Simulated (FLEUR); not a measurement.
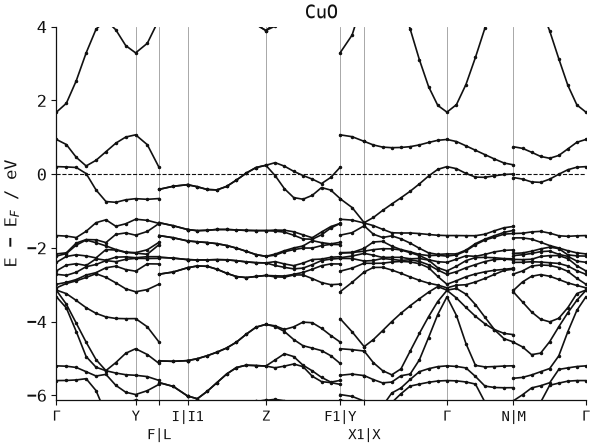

Band structure. Energies are counted from the Fermi level.

Structure: CuO, space group C2/c (No. 15), 4 atoms in the primitive cell; a = 2.90 Å, b = 2.90 Å, c = 5.13 Å, α = 97.69°, β = 97.69°, γ = 72.31°.

FLEUR; PBE, all-electron, no spin polarisation, no spin-orbit coupling, 10×10×5 k mesh, Fermi-Dirac smearing of 0.05 eV.

Is there a gap at the Fermi level?

A metal: 2 bands cross the Fermi level along this path.

On which lines of the path do bands cross the Fermi level?

Bands cross the Fermi level on Γ–Y, I1–Z, Z–F1, X–Γ, Γ–N and M–Γ, and not on Y–F, L–I and Y–X1.

Which levels at Y lie nearest to the Fermi level?

At Y the nearest levels lie 0.67 eV below and 1.07 eV above the Fermi level.

The run has no spin polarisation, though such a crystal can be magnetic. Semilocal functionals often make such compounds metallic where correlation or magnetic order opens a gap, which also shifts bond lengths. Bands are joined in order of energy, so crossings between the computed points show as kinks or gaps. In reduced coordinates of the cell that was run, Y is (−0.5, −0.5, 0), F is (−0.525, −0.525, 0.328), L is (−0.5, −0.5, 0.5), I is (−0.634, −0.366, 0.5), I1 is (−0.366, 0.366, 0.5), Z is (0, 0, 0.5), F1 is (−0.475, −0.475, 0.672), X1 is (−0.613, −0.387, 0), X is (−0.387, 0.387, 0), N is (−0.5, 0, 0) and M is (−0.5, 0, 0.5).

Run time: the PBE band structure behind this (4 atoms in its input) took 9.1 min of wall time on one thread of Arm Neoverse V1. Launch command: `inpgen -f crystal.txt -profile fastHighL; fleur_MPI; fleur_MPI (bands)`. The host was shared with other jobs.
